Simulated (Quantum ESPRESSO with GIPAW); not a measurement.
# Why O(2) and O(3) differ in the NMR of SiO₂

SiO₂ (space group Pcca, No. 54). GIPAW with PBEsol, as programmed for Quantum ESPRESSO, gave the shielding tensors, after the atoms had been relaxed in the given cell. The method adds up four parts: the currents of the core electrons, of the valence electrons as smooth waves, and two corrections for what these waves miss close to the nucleus, one diamagnetic and one paramagnetic.

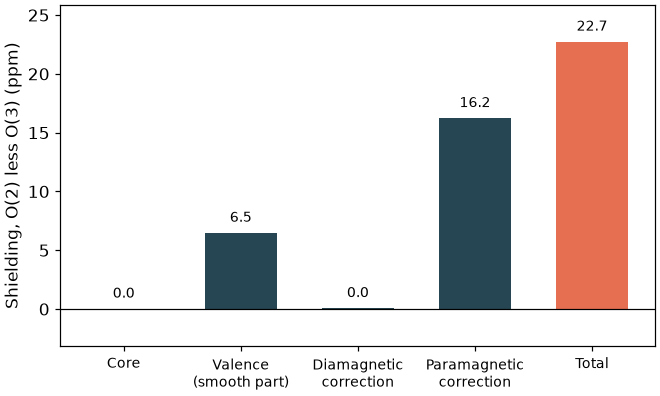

| site | neighbours | core | valence | diamagnetic corr. | paramagnetic corr. | shielding (ppm) |
| --- | --- | --- | --- | --- | --- | --- |
| O(3) | the bridge Si–O–Si (angle 119°) | 270.5 | 44.1 | 18.2 | −174.8 | 158.0 |
| O(4) | the bridge Si–O–Si (angle 130°) | 270.5 | 46.8 | 18.2 | −166.6 | 168.8 |
| O(1) | the bridge Si–O–Si (angle 180°) | 270.5 | 48.2 | 18.5 | −162.7 | 174.5 |
| O(2) | the bridge Si–O–Si (angle 127°) | 270.5 | 50.5 | 18.2 | −158.5 | 180.7 |

O(2) is shielded by 22.7 ppm more than O(3). Most of this, 16.2 ppm, comes from the paramagnetic correction. The core part is that of the free atom and so the same on both. The paramagnetic part depends on how easily the field mixes filled with empty states around the atom, which is where neighbours and bonds tell. This is not the usual form of SiO₂, which has the space group P3₁21.

Unless a measurement is named, the values are calculated.

Measured cost of this study's runs, whether or not they are used above (PBEsol, SiO2, 24 atoms, k-mesh 3×4×2, cutoff 55 Ry), all on 4 MPI ranks of Arm Neoverse V2, shared host:

| program | run | wall time |
| --- | --- | --- |
| Quantum ESPRESSO's pw.x | SCF | 2.6 min |
| Quantum ESPRESSO's gipaw.x | NMR shieldings | 14 min |

Each time is that of one step. Some steps read the files of earlier runs, which need not all be listed here.

[This study's Quantum ESPRESSO runs used a patched development version (8.0dev).]
